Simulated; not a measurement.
## Simulated XPS, UPS and emission spectra of PbBi2Te2S2

What would valence photoemission of PbBi2Te2S2 look like, and what sets its shape? Spin–orbit coupling is left out of the bands throughout.

Method: DFT, PBE, plane-wave PAW, default files, scalar-relativistic, in the first sound run; inputs show where later runs differ.

**1. Starting point**

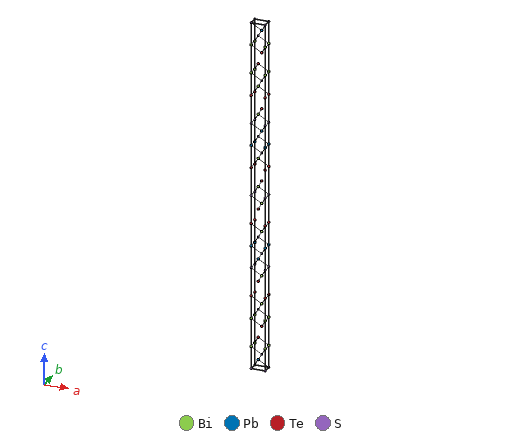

Start, viewed slightly off an axis; bismuth green, lead blue, tellurium red, sulfur purple. This picture shows the conventional cell, with its axes. Bonds to atoms that aren't drawn are left out. Some periodic images of atoms are drawn too.

Structure file:

```cif
data_structure
_symmetry_space_group_name_H-M 'P 1'
_symmetry_Int_Tables_number 1
_cell_length_a 27.0228
_cell_length_b 27.0228
_cell_length_c 27.0228
_cell_angle_alpha 9.068
_cell_angle_beta 9.068
_cell_angle_gamma 9.068
_cell_volume 425.35
loop_
_atom_site_label
_atom_site_type_symbol
_atom_site_fract_x
_atom_site_fract_y
_atom_site_fract_z
_atom_site_occupancy
Bi1 Bi 0.85483 0.85483 0.85483 1
Bi2 Bi 0.14517 0.14517 0.14517 1
Bi3 Bi 0.06385 0.06385 0.06385 1
Bi4 Bi 0.93615 0.93615 0.93615 1
Pb5 Pb 0.35449 0.35449 0.35449 1
Pb6 Pb 0.64551 0.64551 0.64551 1
Te7 Te 0.21025 0.21025 0.21025 1
Te8 Te 0.78975 0.78975 0.78975 1
Te9 Te 0.41926 0.41926 0.41926 1
Te10 Te 0.58074 0.58074 0.58074 1
S11 S 0.50000 0.50000 0.50000 1
S12 S 0.00000 0.00000 0.00000 1
S13 S 0.70880 0.70880 0.70880 1
S14 S 0.29120 0.29120 0.29120 1
```

**2. Self-consistent run, DOS and bands**

First the ground state, then the DOS by atom and shell, which the cross sections turn into spectra. The DOS is taken on a denser mesh than the density.

File input.yaml:

```yaml
crystal:
  lattice:
    - [2.136105, 1.2332807968, 26.9100333333]
    - [-2.136105, 1.2332807968, 26.9100333333]
    - [0.0, -2.4665615935, 26.9100333333]
  atoms:
    - { symbol: Bi, position: [0.85483, 0.85483, 0.85483] }
    - { symbol: Bi, position: [0.14517, 0.14517, 0.14517] }
    - { symbol: Bi, position: [0.06385, 0.06385, 0.06385] }
    - { symbol: Bi, position: [0.93615, 0.93615, 0.93615] }
    - { symbol: Pb, position: [0.35449, 0.35449, 0.35449] }
    - { symbol: Pb, position: [0.64551, 0.64551, 0.64551] }
    - { symbol: Te, position: [0.21025, 0.21025, 0.21025] }
    - { symbol: Te, position: [0.78975, 0.78975, 0.78975] }
    - { symbol: Te, position: [0.41926, 0.41926, 0.41926] }
    - { symbol: Te, position: [0.58074, 0.58074, 0.58074] }
    - { symbol: S, position: [0.5, 0.5, 0.5] }
    - { symbol: S, position: [0.0, 0.0, 0.0] }
    - { symbol: S, position: [0.7088, 0.7088, 0.7088] }
    - { symbol: S, position: [0.2912, 0.2912, 0.2912] }
kpoints:
  mp_grid: { grid: [6, 6, 6] }
  band_path:
    path:
      - [[0.0, 0.0, 0.0], [0.5, 0.5, 0.5], [0.831933, 0.168067, 0.5]]
      - [[0.5, -0.168067, 0.168067], [0.5, 0.0, 0.0], [0.0, 0.0, 0.0], [0.334033, -0.334033, 0.0]]
      - [[0.665967, 0.0, 0.334033], [0.5, 0.0, 0.5], [0.0, 0.0, 0.0]]
    npoints: 8
scf:
  occupations: { method: fermi_dirac, width: 0.02 }
  n_extra_bands: 32
hamiltonian:
  xc: pbe
  pseudopotentials: { kind: paw }
output:
  forces: true
  stress: true
  dos:
    projected: true
    de: 0.05
    e_range: [-28, 12]
    nscf_kmesh: { grid: [10, 10, 10] }
  fatbands: true
```

Run with:

```bash
$ dft run input.yaml --threads 4 --pin off --max-ram 8192MiB --backend cpu --events-out ev --progress --plain --runs-dir out
```

Numbers of over 12 decimals in the logs are rounded to 6 here.

What it wrote:

```text
basis.fft_grid_basis auto: the FFT boxes are laid along the combinations [[1, 0, -1], [0, 1, -1], [0, 0, 1]] of the cell's own vectors, 4.272, 4.272 and 27.023 Å long. The dense box has 30×30×192 points. Along the cell's own vectors, as sized, it would have 192×192×192, 40.96 times as many. Of the 12 symmetry operations that the crystal satisfies within crystal.symmetry.tolerance (time reversal apart; of a slab, thos [...]
scf.n_extra_bands = 32 over 88 filled bands (N_el = 176.0): the run solves 120 bands
Engine: dft, aarch64-unknown-linux-gnu
Pseudopotentials: kind: paw
Pseudopotential: Bi, paw, valence charge 15, recommended cutoff 420 eV (normal), Bi.paw
Pseudopotential: Pb, paw, valence charge 14, recommended cutoff 420 eV (normal), Pb.paw
Pseudopotential: Te, paw, valence charge 16, recommended cutoff 420 eV (normal), Te.paw
Pseudopotential: S, paw, valence charge 6, recommended cutoff 420 eV (normal), S.paw
Functional definition: PBE
  parameter kappa = 0.804
  parameter beta = 0.066725
  exchange = pbe_x(kappa = kappa, mu = beta*pi^2/3)
  correlation = pbe_c(beta = beta)
Crystal: 14 atoms, lattice volume = 425.354 Å³
Basis set: ecut = 420 eV, 8285 PW (Γ), FFT grids on a1−a3, a2−a3, a3, exchange–correlation on 60×60×384 points (8 copies of the dense FFT grid, shifted against one another)
Bands: 120, of which v1, the nominal top of the filled ones, is band 88 counted from 1 (87 counted from 0)
Symmetry: 12 space group operations
Space group: R-3m (ITA 166), of the structure as read, at distance tolerance 7.5e-5 Å
k-points: 32 of 216
Non-local potential: Bi, projectors of the file, l = 0: 2, l = 1: 2, l = 2: 2, l = 3: 2
Non-local potential: Pb, projectors of the file, l = 0: 2, l = 1: 2, l = 2: 2, l = 3: 2
Non-local potential: Te, projectors of the file, l = 0: 2, l = 1: 2, l = 2: 2, l = 3: 2
Non-local potential: S, projectors of the file, l = 0: 2, l = 1: 2, l = 2: 2
PAW form: soft (Blöchl's): semilocal exchange-correlation on the pseudo side does not see the compensation charge
PAW one-centre angular grid: Bi, 590 points (default); XC on 64 Gauss nodes
PAW one-centre angular grid: Pb, 590 points (default); XC on 64 Gauss nodes
PAW one-centre angular grid: Te, 590 points (default); XC on 64 Gauss nodes
PAW one-centre angular grid: S, 110 points (default); XC on 64 Gauss nodes
Initial density: superposition of atomic densities (neutral atoms: chi_scale 0, normalization atom), corrected by the library's trained network
Initial wavefunctions: pseudopotential atomic-orbital guess
Functional: x = pbe(κ = 0.804, μ = 0.219515), c = pbe(β = 0.066725)
SCF iter   1: F=—  HF=-104932.186189 eV  |F-HF|=—  |Δ(HF+E_count)|=         —  Δρ=1.15e-3  dr2=1.38e-2  ethr=1.77e-3  ⟨swp⟩=6.2  Hψ=15743  notcnv=0  defer=418
preconditioner: auto → Resta (q_TF=auto, 2.355 Å⁻¹)  ε∞=3.0  [insulator: Δε(μ)=0.312 eV  Ē_g=12.433 eV  σ=0.020 eV  W_gap=1.00  n_scr=104 (ndim 8)  ℏωp=17.6 eV  f_vac=0.012  D(μ)=0.00/eV (n_scr^D=0)  ε∞_Penn≈3.0]
SCF iter   2: F=—  HF=-104932.179193 eV  |F-HF|=—  |Δ(HF+E_count)|=   7.00e-3  Δρ=6.56e-4  dr2=1.93e-2  ethr=7.84e-6  ⟨swp⟩=3.0  Hψ=7991  notcnv=0  defer=800
SCF iter   3: F=—  HF=-104932.178908 eV  |F-HF|=—  |Δ(HF+E_count)|=   2.85e-4  Δρ=4.58e-4  dr2=8.71e-3  ethr=7.84e-6  ⟨swp⟩=2.0  Hψ=3867  notcnv=0  defer=800
SCF iter   4: F=—  HF=-104932.178794 eV  |F-HF|=—  |Δ(HF+E_count)|=   1.13e-4  Δρ=2.63e-4  dr2=1.17e-3  ethr=4.95e-6  ⟨swp⟩=1.7  Hψ=3124  notcnv=0  defer=800
SCF iter   5: F=—  HF=-104932.178936 eV  |F-HF|=—  |Δ(HF+E_count)|=   1.42e-4  Δρ=1.31e-4  dr2=3.29e-4  ethr=6.63e-7  ⟨swp⟩=2.0  Hψ=3600  notcnv=0  defer=800
SCF iter   6: F=—  HF=-104932.178979 eV  |F-HF|=—  |Δ(HF+E_count)|=   4.30e-5  Δρ=5.33e-5  dr2=1.58e-5  ethr=1.87e-7  ⟨swp⟩=2.0  Hψ=3611  notcnv=0  defer=800
SCF iter   7: F=—  HF=-104932.178674 eV  |F-HF|=—  |Δ(HF+E_count)|=   3.05e-4  Δρ=1.66e-5  dr2=4.30e-6  ethr=8.96e-9  ⟨swp⟩=2.0  Hψ=6017  notcnv=0  defer=801
SCF iter   8: F=—  HF=-104932.178675 eV  |F-HF|=—  |Δ(HF+E_count)|=   5.23e-7  Δρ=8.54e-6  dr2=4.03e-7  ethr=2.44e-9  ⟨swp⟩=2.0  Hψ=3833  notcnv=0  defer=801
SCF iter   9: F=—  HF=-104932.178675 eV  |F-HF|=—  |Δ(HF+E_count)|=   2.04e-7  Δρ=3.21e-6  dr2=1.06e-7  ethr=5.68e-11  ⟨swp⟩=17.8  Hψ=26575  notcnv=0
SCF iter  10: F=-104932.178675 eV  HF=-104932.178675 eV  |F-HF|=3.35e-10  |Δ(HF+E_count)|=   3.13e-8  Δρ=9.69e-7  dr2=5.78e-9  ethr=5.68e-11  ⟨swp⟩=4.0  Hψ=9737  notcnv=0
SCF 1 converged in 10 iterations: F = -104932.178675 eV  dr2 = 5.78e-9
  greatest PAW one-centre occupation: 0.998 electrons in one spin orbital (limit 2), on the Te atom at site 7 (counted from 0), in its partial waves of l = 2
NSCF: frozen V_eff on 59 k-points
NSCF: frozen V_eff on 116 k-points
SCF converged after 10 iterations
Free energy (F): -104932.178675 eV
Harris-Foulkes:  -104932.178675 eV  (|F-HF|=3.35e-10)
Internal energy: -104932.178674 eV  (E = F + TS)
E sigma→0 (E₀):  -104932.178674 eV
Entropy (-TS):   -0.000001 eV (-0.000 meV/atom)
Fermi energy:    8.550112 eV
--- Per-component energies (eV) ---
  E_band       = -1650.455939
  E_kinetic    = 2922.806037
  E_local      = -14995.395903  (includes V_loc(G=0)·N_el)
  E_nonlocal   = 1819.385934
  E_hartree    = 6777.560346
  E_xc         = -1934.211504
  E_vxc        = -1609.202289  (∫ρ·V_xc dr)
  E_paw        = -84507.138828  (= ΣΔE_a)
  E_vpaw       = -3343.163410  (= ΣTr[D̂ρ^β])
  E_aug_tail   = -0.002372  (compensation charges beyond the density's cutoff)
  E_ewald      = -15015.182384
  E_smearing   = -0.000001  (= −TS)
  E_closure    = -0.000000  (closes the sum)
  Σ components = -104932.178675   (vs F -104932.178675, Δ=0.00e0)
--- Forces (eV/Å), atoms counted from 1 ---
  atom   1  Bi     0.00000000    -0.00000000    -0.05984248
  atom   2  Bi     0.00000000     0.00000000     0.05984248
  atom   3  Bi     0.00000000    -0.00000000    -0.03221564
  atom   4  Bi     0.00000000     0.00000000     0.03221564
  atom   5  Pb     0.00000000     0.00000000     0.01751824
  atom   6  Pb     0.00000000    -0.00000000    -0.01751824
  atom   7  Te     0.00000000     0.00000000     0.04983826
  atom   8  Te     0.00000000    -0.00000000    -0.04983826
  atom   9  Te     0.00000000     0.00000000     0.01465648
  atom  10  Te     0.00000000    -0.00000000    -0.01465648
  atom  11  S     -0.00000000     0.00000000     0.00000000
  atom  12  S     -0.00000000     0.00000000    -0.00000000
  atom  13  S      0.00000000    -0.00000000    -0.01090620
  atom  14  S      0.00000000     0.00000000     0.01090620
  max |Σ_I F_I| component: 6.94e-18 eV/Å
--- Stress (GPa, compression-positive) ---
        0.848367       0.000000       0.000000
        0.000000       0.848367       0.000000
        0.000000       0.000000       1.079320
  P = ⅓ Tr σ = 0.9254 GPa (9.254 kbar)
--- Band table (eV; the first three rows and the last of 32) ---
  k-point 0: bands = [... 84 lower, 7.6054, 7.6613, 7.8995, 8.3907, 8.7089, 9.2117, 9.4970, 9.6439, ... 28 higher]
  k-point 1: bands = [... 84 lower, 7.5124, 7.6126, 7.8284, 8.0353, 9.4177, 9.6188, 9.8658, 10.0235, ... 28 higher]
  k-point 2: bands = [... 84 lower, 7.2775, 7.3419, 7.5213, 8.0302, 9.2732, 9.8173, 10.1796, 10.2742, ... 28 higher]
  k-point 31: bands = [... 84 lower, 7.6019, 7.6019, 8.0735, 8.1994, 8.9581, 8.9836, 9.5643, 9.6565, ... 28 higher]
```

The job ended after 2.8 min (4 threads of Arm Neoverse V2, shared host; peak memory 3.2 GiB).

Numbers from this step:

```yaml
free_energy: -104932.1787 eV
fermi_energy: 8.550 eV
symmetry_operations: 12
pressure: 0.9254 GPa
gap_on_the_k_mesh: 0.3182 eV
zero_of_energy: valence-band maximum
share_of_occupied_states_in_no_projected_shell: 0.0035 of the occupied states in the window
gap_on_the_path: 0.3182 eV
least_direct_gap_on_the_path: 0.3182 eV
valence_top_on_path: 0 eV
```

The electronic bands at the labelled points (eV, zero at the valence-band maximum; v1 is the highest filled band, c1 the lowest empty one):

```
     point     v4     v3     v2     v1    c1    c2    c3    c4
         Γ  -0.79  -0.73  -0.49   0.00  0.32  0.82  1.11  1.25
         T  -0.79  -0.79  -0.32  -0.19  0.57  0.59  1.17  1.27
        H2  -1.00  -0.96  -0.81  -0.77  1.53  1.78  1.82  2.16
jump to H0  -1.00  -0.96  -0.81  -0.77  1.53  1.78  1.82  2.16
         L  -1.32  -1.17  -0.87  -0.63  1.04  1.23  1.77  1.94
         Γ  -0.79  -0.73  -0.49   0.00  0.32  0.82  1.11  1.25
        S0  -1.06  -0.90  -0.84  -0.76  1.53  1.78  1.81  2.16
jump to S2  -1.06  -0.90  -0.84  -0.76  1.53  1.78  1.81  2.16
         F  -1.38  -1.13  -0.94  -0.45  0.84  1.39  1.80  1.83
         Γ  -0.79  -0.73  -0.49   0.00  0.32  0.82  1.11  1.25
```

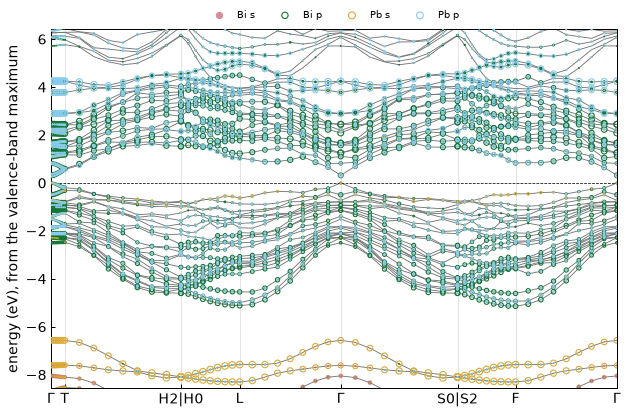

Electronic bands along the path; dots are coloured as in the legend, and their area grows with the weight.

The DOS has structure finer than the step of the table below, so its rows give means over 2.5 eV, whole bins alone (the curve runs from -24.5 to 6.78 eV). Peaks (eV: height): total -23.02: 400, -16.72: 164; S 3p -3.12: 5.65, -2.12: 5.40, -0.92: 4.98, -0.72: 5.67; Te 5p -3.42: 3.95, -2.12: 5.00, -1.12: 6.68, -0.72: 6.29; Bi 6p 1.48: 5.08, 1.68: 5.32, 1.88: 6.00, 2.58: 6.20; Te 5s -11.22: 5.34, -9.92: 3.50.

The DOS by E, zero at the valence-band maximum; means over each step; 7 of 11 lines; values in states/eV/cell:

| E (eV) | total | S 3p | Te 5p | Bi 6p | Te 5s | Bi 6s | S 3s |
| --- | --- | --- | --- | --- | --- | --- | --- |
| -22.5 | 16.0 | 0.00438 | 0.00767 | 8.5e-4 | 0.00364 | 4.2e-5 | 0.00208 |
| -20.0 | 0 | 0 | 0 | 0 | 0 | 0 | 0 |
| -17.5 | 8.00 | 0.0150 | 1.8e-5 | 9.3e-4 | 5.5e-6 | 1.8e-4 | 0.0192 |
| -15.0 | 0.00340 | 0 | 9.8e-5 | 1.1e-4 | 4.1e-4 | 0.00141 | 0.00136 |
| -12.5 | 5.03 | 0.0487 | 0.100 | 0.306 | 0.827 | 1.04 | 2.36 |
| -10.0 | 4.33 | 0.0963 | 0.151 | 0.210 | 1.90 | 1.67 | 0.255 |
| -7.5 | 1.83 | 0.259 | 0.00856 | 0.0166 | 0.101 | 0.112 | 0.164 |
| -5.0 | 2.87 | 0.986 | 0.643 | 0.929 | 0.0382 | 0.00979 | 0.0102 |
| -2.5 | 12.2 | 4.63 | 4.00 | 2.25 | 0.124 | 0.146 | 0.101 |
| 0.0 | 4.67 | 1.48 | 2.00 | 0.515 | 0.0477 | 0.176 | 0.0593 |
| 2.5 | 10.4 | 1.02 | 2.23 | 4.43 | 0.131 | 0.0308 | 0.194 |
| 5.0 | 7.19 | 0.885 | 0.324 | 0.619 | 0.0144 | 0.00415 | 0.0126 |

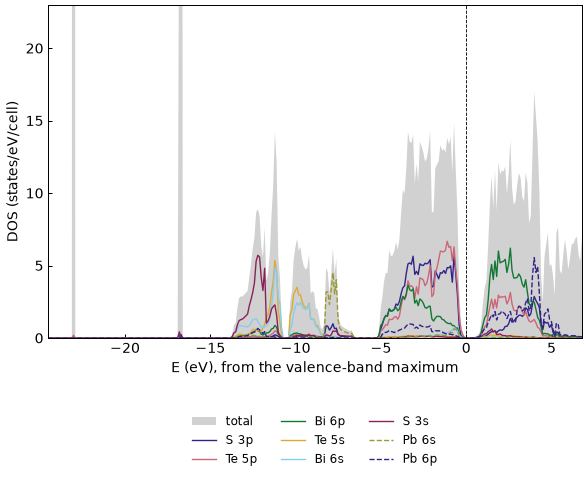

DOS, plotted against E. The peaks of deep states run off the scale.

Simulated valence spectra by photon energy, shown to 13 eV, since a deeper line would dwarf them at some energies; the 100 % can be that line's tail at the edge; this run's widths, added to any smearing of the DOS itself: Gaussian 0.1 eV, Lorentzian 0.1 eV plus 0.05 an eV of depth. Table of intensity by binding energy, zero at the valence-band maximum; values in % of the maximum within 13 eV:

```
binding energy (eV)  21.2 eV  60 eV  1486.7 eV  2150 eV  5950 eV
                 -1     1.39   4.97       2.87     2.92     2.25
                  0     5.17   8.28       6.86     6.81     5.45
                  1     98.9   82.0       99.2     95.4     75.2
                  2     81.8   77.2       75.7     72.8     59.2
                  3     89.6   85.9       77.1     75.0     64.2
                  4     53.9   53.2       46.1     45.9     41.3
                  5     18.1   22.8       18.0     18.3     16.6
                  6     2.45   11.4       7.30     7.59     6.63
                  7     2.81   15.9       14.8     15.5     15.5
                  8     7.76   25.6       36.0     38.3     43.6
                  9     6.04   29.0       46.3     49.3     54.4
                 10     6.81   38.6       64.0     68.2     75.1
                 11        -   56.2       77.9     81.1     83.3
                 12        -   96.6       96.3     94.5     79.5
```

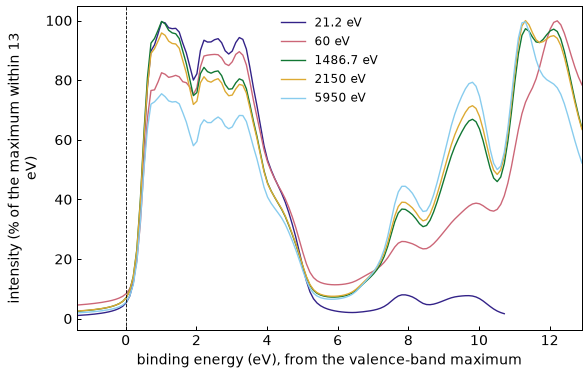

Intensity against binding energy.

Maxima picked by a test of local sharpness, so broad peaks and shoulders can be missing; peaks within 0.45 eV of a curve's cut are left out. Valence peaks, by row, the first 40 of 49 rows:

| photon energy (eV) | binding energy (eV) | height (% of the maximum within 13 eV) | main shell | its share (%) |
| --- | --- | --- | --- | --- |
| 21.2 | 9.691 | 7.728 | Bi 6s | 42.65 |
| 21.2 | 7.841 | 8.035 | S 3p | 44.56 |
| 21.2 | 3.241 | 94.39 | S 3p | 34.06 |
| 21.2 | 2.591 | 93.94 | Te 5p | 36.04 |
| 21.2 | 2.241 | 93.41 | Te 5p | 38.46 |
| 21.2 | 1.441 | 97.53 | Te 5p | 52.02 |
| 21.2 | 1.041 | 100 | Te 5p | 54.69 |
| 60 | 23.04 | 3447 | Bi 5d | 99.68 |
| 60 | 16.74 | 1941 | Pb 5d | 98.16 |
| 60 | 12.19 | 100 | S 3s | 54.82 |
| 60 | 9.941 | 38.75 | Te 5s | 30.73 |
| 60 | 7.841 | 25.95 | Bi 5d | 22.93 |
| 60 | 3.191 | 89.63 | S 3p | 59.89 |
| 60 | 2.491 | 88.65 | S 3p | 62.38 |
| 60 | 1.441 | 81.81 | S 3p | 61.99 |
| 60 | 1.291 | 81.2 | S 3p | 63.03 |
| 60 | 1.041 | 82.77 | S 3p | 64.89 |
| 60 | 0.7405 | 77.5 | S 3p | 67.01 |
| 1487 | 23.04 | 1202 | Bi 5d | 99.62 |
| 1487 | 16.74 | 725.2 | Pb 5d | 98.07 |
| 1487 | 12.09 | 97.11 | S 3s | 56.66 |
| 1487 | 11.34 | 97.36 | Te 5s | 34.05 |
| 1487 | 9.791 | 66.89 | Te 5s | 51.52 |
| 1487 | 7.841 | 36.88 | Pb 6s | 52.21 |
| 1487 | 3.241 | 80.52 | Te 5p | 43.18 |
| 1487 | 2.591 | 83.17 | Te 5p | 48.14 |
| 1487 | 2.191 | 84.52 | Te 5p | 51.16 |
| 1487 | 1.041 | 100 | Te 5p | 64.68 |
| 2150 | 23.04 | 1288 | Bi 5d | 99.63 |
| 2150 | 16.74 | 770.3 | Pb 5d | 98.09 |
| 2150 | 12.09 | 94.97 | S 3s | 51.67 |
| 2150 | 11.29 | 100 | Te 5s | 35.81 |
| 2150 | 9.791 | 71.46 | Te 5s | 51.1 |
| 2150 | 7.841 | 39.21 | Pb 6s | 56.11 |
| 2150 | 3.241 | 78.71 | Te 5p | 44.15 |
| 2150 | 2.591 | 80.53 | Te 5p | 49.69 |
| 2150 | 2.191 | 81.38 | Te 5p | 53.1 |
| 2150 | 1.041 | 96.1 | Te 5p | 67.26 |
| 5950 | 23.04 | 861.6 | Bi 5d | 99.62 |
| 5950 | 16.74 | 503 | Pb 5d | 97.96 |

The intensity has structure finer than the step of the table below, so its rows give means over 2.5 eV, whole bins alone (the curve runs from -24.5 to 1.38 eV). Peaks (eV: height): S K-beta -2.42: 100.0; S K-beta, E along x -2.52: 101; S K-beta, E along y -2.52: 101; S K-beta, E along z -1.62: 106; S L2,3 -12.22: 99.7.

Shapes are the site's partial DOS without matrix elements, which overweights lines from ligand s bands. The intensity by emission energy less the core level's binding energy, zero at the valence-band maximum; means over each step; values in % of the unpolarised maximum:

```csv
emission energy less the core level's binding energy (eV),S K-beta,"S K-beta, E along x","S K-beta, E along y","S K-beta, E along z","S L2,3"
-22.5,0.209,0.208,0.208,0.209,0.275
-20.0,0.223,0.223,0.223,0.223,0.421
-17.5,0.491,0.494,0.494,0.485,1.34
-15.0,0.589,0.590,0.590,0.587,4.88
-12.5,1.65,1.59,1.59,1.76,62.6
-10.0,3.40,3.42,3.42,3.34,13.9
-7.5,7.33,7.43,7.43,7.14,6.14
-5.0,28.1,28.1,28.1,28.0,1.10
-2.5,93.1,91.9,91.9,95.4,3.41
0.0,35.8,36.6,36.6,34.1,0.827
```

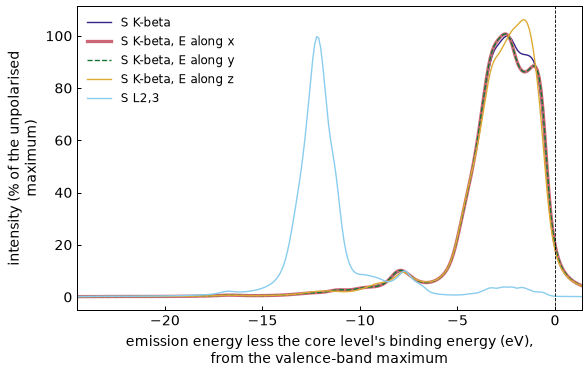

Intensity, plotted against emission energy less the core level's binding energy.

Window up to 6.8 eV. Shell moments, by row:

| element | shell | occupied states an atom | centre of occupied part (eV) | rms width of occupied part (eV) | centre up to the window's top (eV) | rms width up to the window's top (eV) |
| --- | --- | --- | --- | --- | --- | --- |
| Bi | 6s | 1.968 | -9.832 | 3.115 | -9.673 | 3.39 |
| Bi | 6p | 2.512 | -4.085 | 3.05 | -0.2818 | 3.943 |
| Bi | 5d | 9.999 | -23.01 | 0.6064 | -23.01 | 0.6503 |
| Pb | 6s | 1.947 | -7.058 | 2.804 | -6.836 | 3.129 |
| Pb | 6p | 1.535 | -4.714 | 3.842 | 1.225 | 4.227 |
| Pb | 5d | 9.997 | -16.7 | 0.6679 | -16.7 | 0.727 |
| Te | 5s | 1.892 | -9.995 | 2.286 | -9.366 | 3.526 |
| Te | 5p | 4.244 | -2.471 | 2.139 | -1.036 | 2.962 |
| S | 3s | 1.832 | -11.46 | 2.38 | -10.41 | 4.273 |
| S | 3p | 4.691 | -2.801 | 2.035 | -1.497 | 3.174 |

Shapes are the site's partial DOS without matrix elements, which overweights lines from ligand s bands. Emission peaks, by row:

```
               line  energy (eV)  height (%)
           S K-beta       -7.891       9.895
           S K-beta       -2.441         100
S K-beta, E along x       -7.941        10.2
S K-beta, E along x       -2.541       100.8
S K-beta, E along x       -1.091        88.6
S K-beta, E along y       -7.941        10.2
S K-beta, E along y       -2.541       100.8
S K-beta, E along y       -1.091        88.6
S K-beta, E along z       -7.791       9.467
S K-beta, E along z       -1.591       106.2
             S L2,3       -12.19         100
             S L2,3       -7.691       9.998
```

Recipe: projected DOS times atomic cross section and asymmetry factor (linear light, 0° from the polarisation), occupied states only, Fermi edge at 300 K, a Lorentzian width of 0.1 eV growing by 0.05 eV per eV of binding energy, and a resolution of 0.1 eV. Curves are cut 10 eV under the photon energy, above any shell that the free atom's threshold puts out of reach, or at the lower edge of the window: 10.8 eV at 21.2 eV, 24.5 eV at 60 eV, 24.5 eV at 1486.7 eV, 24.5 eV at 2150 eV and 24.5 eV at 5950 eV. Matrix elements of the solid and inelastic losses aren't modelled, nor non-dipole terms, which matter above 3 keV.

(Continued in part 2 of 3.)

[Logs are printed without paths, hosts, clocks, repeated set-up lines and the standing remarks that a program may print on its own settings, such as how far it seeks lower states.]

[Hosts, paths, dates, database ids (printed as entryN), source tags and the programs' standing remarks are cut or masked in the printed files.]

[Maps of the electrostatic potential energy from the program leave out the sawtooth potential of an applied field or a dipole correction, so their vacuum need not be flat; work functions include it.]

[Peak lists hold at most the 14 tallest peaks of each spectrum; further lines can be left out.]
